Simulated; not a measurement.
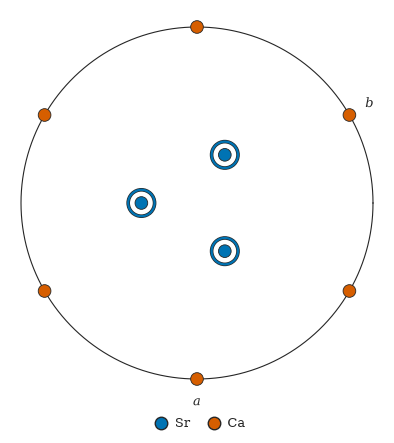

Directions from one calcium atom at (0, 0, 0) to its bonded neighbours, in stereographic projection down c (filled: above the plane of the page or in it, open: below). Crystal: SrCa, the input geometry of an electronic-structure calculation (not necessarily at equilibrium). Symmetry computed with spglib at a tolerance of 0.002 Å; standard conventional cell.

Neighbours are counted up to 4.53 Å for Sr, 4.29 Å for Ca.

```yaml
crystal:
  lattice:
    - [4.12834, 0.00000, 0.00000]
    - [-2.06417, 3.57525, 0.00000]
    - [0.00000, 0.00000, 6.78875]
  atoms:
    - { symbol: Sr, position: [0.66667, 0.33333, 0.50000] }
    - { symbol: Ca, position: [0.00000, 0.00000, 0.00000] }
```

Q: How many neighbours are there, and at what angles?

A: 12: 6 Ca at 4.13 Å, 6 Sr at 4.15 Å. Angles between bonds: 60° (24×), 90° (12×), 110° (3×), 120° (18×), 147° (6×), 180° (3×).

Q: What is the site's symmetry in the crystal?

A: Point group -6m2 (D3h), order 12: one −6 axis, three twofold axes, four mirror planes. In P-6m2 (No. 187) this is Wyckoff position 1a.

The LDA single point behind this (2 atoms in its input) needed 14 s of wall time on one thread (processor not recorded). The program was a development build.
